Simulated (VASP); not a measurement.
# BaO: the O K edge with and without a core hole

BaO (space group Fm3̄m, No. 225), with a = 5.500 Å. The absorbing O atom has six Ba at 2.75 Å as nearest neighbours. VASP computed the O K edge with LDA in a repeated cell of 8 atoms, once without a core hole and once with a full core hole. Lines are broadened by 0.5 eV, and all curves have the same mean over the range drawn.

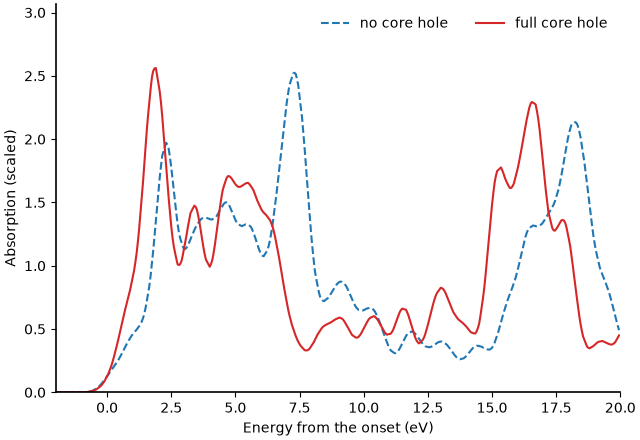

With the hole the first 5 eV of the scaled curve hold 21 % more weight than without it. Counted from the onset, maxima lie at 2.3, 4.6, 7.3, 9.1, 11.9 and 18.2 eV without the hole and at 1.9, 3.4, 4.7, 11.5, 13.0 and 16.6 eV with it. The absolute energies of the program's axis mean little, so each curve starts at its own onset, where it first reaches 5 % of its greatest height. The holes repeat every 5.5 Å, close enough that they may act on each other.

Run times and hardware (VASP, LDA, BaO, 8 atoms, k-mesh 4×4×4, cutoff 400 eV), all on 8 MPI ranks of AMD EPYC 7R43 (Zen 3), shared host:

| run | wall time |
| --- | --- |
| SCF and core-level spectrum, with a core hole | 62 s |
| SCF and core-level spectrum | 57 s |
